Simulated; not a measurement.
## Ti3Al: 7 runs along one coordinate

System: Ti3Al (8 atoms in the cell).
Method: DFT LDA, scalar-relativistic, plane waves, PAW, PAW set soft_1, no spin polarisation.

The 7 runs differ only in the geometry, by a strain of the cell at fixed fractional positions. Against run 4, the strain is εzz = η. The structure derives from an entry of the Crystallography Open Database.

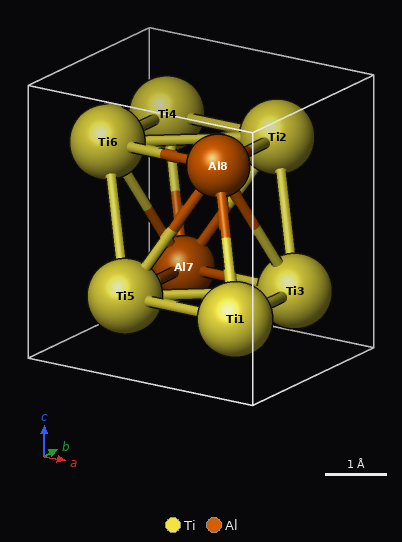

Figure 1. The structure of run 4 (ball-and-stick view of the cell of the calculation, seen slightly off an axis; atoms are numbered from 1 in the order of the input). An atom can appear more than once, as a periodic image.

**Input of run 4**
```yaml
crystal:
  lattice:
    - [5.7841, 0.0, 0.0]
    - [-2.89205, 5.009177538, 0.0]
    - [0.0, 0.0, 4.5665085112]
  atoms:
    - { symbol: Ti, position: [0.8302530221, 0.1697469779, 0.25] }
    - { symbol: Ti, position: [0.6605060441, 0.8302530221, 0.75] }
    - { symbol: Ti, position: [0.8302530221, 0.6605060441, 0.25] }
    - { symbol: Ti, position: [0.1697469779, 0.8302530221, 0.75] }
    - { symbol: Ti, position: [0.3394939559, 0.1697469779, 0.25] }
    - { symbol: Ti, position: [0.1697469779, 0.3394939559, 0.75] }
    - { symbol: Al, position: [0.3333333333, 0.6666666667, 0.25] }
    - { symbol: Al, position: [0.6666666667, 0.3333333333, 0.75] }
basis:
  ecutwfc: 520.0
kpoints:
  mp_grid: { grid: [9, 9, 10] }
hamiltonian:
  xc: lda
  pseudopotentials: { kind: paw, paw: { folder: soft_1 } }
scf:
  occupations: { method: gaussian, width: 0.15 }
output:
  forces: true
  stress: true
  eigenvalues: true
```

Command:
```bash
dft run input.yaml --threads 4 --pin off --max-ram 8192MiB --backend cpu --events-out ev --progress --plain --runs-dir out
```

Run 5 differs from it as follows:
```diff
-    - [0.0, 0.0, 4.5665085112]
+    - [0.0, 0.0, 4.7492]
```

**Results, with one run withheld**

| run | strain parameter η (%) | free energy per atom, from the lowest run given (meV) | pressure (GPa) |
| --- | --- | --- | --- |
| 1 | −12.0006 | 121.73 | 12.29 |
| 2 | −7.9997 | 37.55 | 4.53 |
| 3 | −4.0011 | 0.00 | −1.70 |
| 4 | 0.0000 | 0.43 | −6.66 |
| 5 | 4.0007 | ? | ? |
| 6 | 7.9994 | 96.29 | −13.55 |
| 7 | 12.0002 | 180.35 | −15.66 |

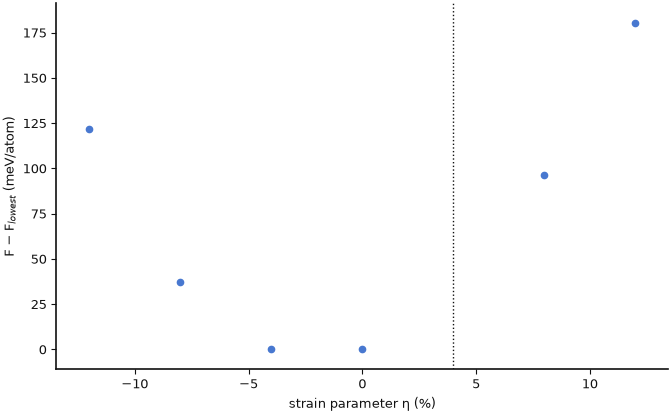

Figure 2. Free energy per atom of the runs given; the dotted line marks run 5.

What should run 5 give?

A cubic polynomial in the coordinate, fitted to the 6 runs given, misses them by at most 0.51 meV per atom. With x = η + 0.6670, it reads F = −2.2243 + 3.2026 x + 1.0754 x² − 0.015075 x³ (meV per atom). At run 5 it gives 34.62 meV per atom, and the run itself gives 34.08. The fit has its minimum at η = −2.1121 %. The miss comes from the order of the polynomial or from scatter in that run; these data can't tell which.

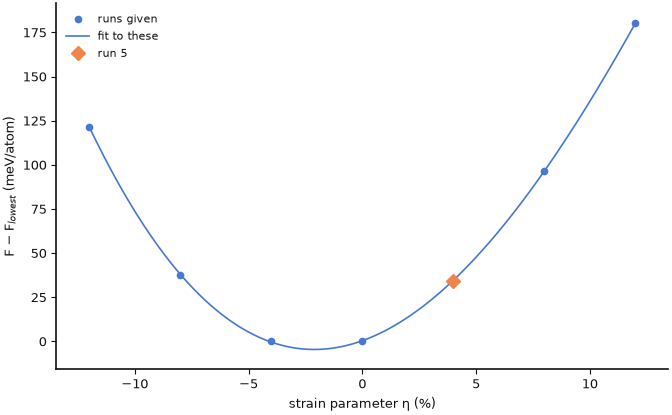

Figure 3. The fit and the withheld run.

**Output, shortened to warnings, some set-up lines, iterations and results (run 5)**
```
Warning: [file] the record states the generating functional pbe (its physics header spells it `PBE`), which answers neither for hamiltonian.xc's functional nor for the lda family's — results may be inconsistent (PPs are generated against a specific XC)
Warning: [file] the record states the generating functional pbe (its physics header spells it `PBE`), which answers neither for hamiltonian.xc's functional nor for the lda family's — results may be inconsistent (PPs are generated against a specific XC)
Basis set: ecut = 520 eV, 3713 PW (Γ)
Symmetry: 24 space group operations
k-points: 72 of 810
Initial density: superposition of atomic densities (chi_scale 0.1, normalization cell, long waves kept (reshape's long-wave potential 0.00 eV rms))
[...]
SCF iter   1: F=—  HF=-15730.802313 eV  |F-HF|=—  |Δ(HF+E_count)|=         —  Δρ=5.15e-2  dr2=3.68e0  ethr=3.10e-3  ⟨swp⟩=6.9  Hψ=12235  notcnv=0
SCF iter   2: F=—  HF=-15729.798316 eV  |F-HF|=—  |Δ(HF+E_count)|=    1.00e0  Δρ=2.16e-2  dr2=7.00e-1  ethr=3.10e-3  ⟨swp⟩=2.8  Hψ=5488  notcnv=0  defer=59
SCF iter   3: F=—  HF=-15729.556201 eV  |F-HF|=—  |Δ(HF+E_count)|=   2.42e-1  Δρ=5.98e-3  dr2=7.20e-2  ethr=8.97e-4  ⟨swp⟩=2.0  Hψ=4670  notcnv=0  defer=59
SCF iter   4: F=—  HF=-15729.531304 eV  |F-HF|=—  |Δ(HF+E_count)|=   2.49e-2  Δρ=1.08e-3  dr2=3.17e-3  ethr=9.22e-5  ⟨swp⟩=2.1  Hψ=4929  notcnv=0  defer=59
SCF iter   5: F=—  HF=-15729.530143 eV  |F-HF|=—  |Δ(HF+E_count)|=   1.16e-3  Δρ=2.23e-4  dr2=4.39e-5  ethr=4.06e-6  ⟨swp⟩=2.0  Hψ=4366  notcnv=0  defer=58
SCF iter   6: F=—  HF=-15729.530087 eV  |F-HF|=—  |Δ(HF+E_count)|=   5.66e-5  Δρ=5.37e-5  dr2=2.46e-6  ethr=5.63e-8  ⟨swp⟩=2.0  Hψ=4507  notcnv=0  defer=58
SCF iter   7: F=—  HF=-15729.530086 eV  |F-HF|=—  |Δ(HF+E_count)|=   6.99e-7  Δρ=1.31e-5  dr2=1.76e-7  ethr=3.15e-9  ⟨swp⟩=3.0  Hψ=6622  notcnv=0  defer=58
SCF iter   8: F=-15729.530086 eV  HF=-15729.530086 eV  |F-HF|=1.49e-9  |Δ(HF+E_count)|=   3.76e-8  Δρ=1.92e-6  dr2=3.51e-9  ethr=1.28e-10  ⟨swp⟩=9.7  Hψ=12640  notcnv=0
SCF 1 converged in 8 iterations: F = -15729.530086 eV  dr2 = 3.51e-9
SCF converged after 8 iterations
Free energy (F): -15729.530086 eV
Harris-Foulkes:  -15729.530086 eV  (|F-HF|=1.49e-9)
Internal energy: -15729.467297 eV  (E = F + TS)
E sigma→0 (E₀):  -15729.498691 eV
Entropy (-TS):   -0.062790 eV (-7.849 meV/atom)
Fermi energy:    11.359614 eV
--- Per-component energies (eV) ---
  E_band       = -1018.925918
  E_kinetic    = 1726.041759
  E_local      = -6096.528339  (includes V_loc(G=0)·N_el)
  E_nonlocal   = 411.277338
  E_hartree    = 2460.756690
  E_xc         = -763.040625
  E_vxc        = -925.886686  (∫ρ·V_xc dr)
  E_paw        = -6853.136507  (= ΣΔE_a)
  E_vpaw       = -1055.343526  (= ΣTr[D̂ρ^β])
  E_aug_tail   = -0.000162  (compensation charges beyond the density's cutoff)
  E_ewald      = -6616.904587
  E_core_change = 2.067137  (= ΣΔE_core)
  E_smearing   = -0.062790  (= −TS)
  E_closure    = 0.000000  (closes the sum)
  Σ components = -15729.530086   (vs F -15729.530086, Δ=0.00e0)
--- Forces (eV/Å), atoms counted from 1 ---
  atom   1  Ti     0.01027127    -0.00593012     0.00000000
  atom   2  Ti     0.01027127     0.00593012     0.00000000
  atom   3  Ti    -0.00000000     0.01186024     0.00000000
  atom   4  Ti    -0.01027127     0.00593012     0.00000000
  atom   5  Ti    -0.01027127    -0.00593012     0.00000000
  atom   6  Ti     0.00000000    -0.01186024     0.00000000
  atom   7  Al    -0.00000000     0.00000000     0.00000000
  atom   8  Al     0.00000000    -0.00000000     0.00000000
  max |Σ_I F_I| component: 1.42e-17 eV/Å
--- Stress (GPa, compression-positive) ---
       -9.963279       0.000000       0.000000
        0.000000      -9.963279       0.000000
        0.000000       0.000000     -11.880912
  P = ⅓ Tr σ = -10.6025 GPa (-106.025 kbar)
```

The program warns: the PAW datasets were made with another functional.

Timing: 7 timed runs behind this (LDA single point; inputs of 8 atoms) took 9.6 to 12 s of wall time each (median 11 s), on 4 threads of Arm Neoverse V2. The hosts were shared, so the times are rough. The program was a development build.
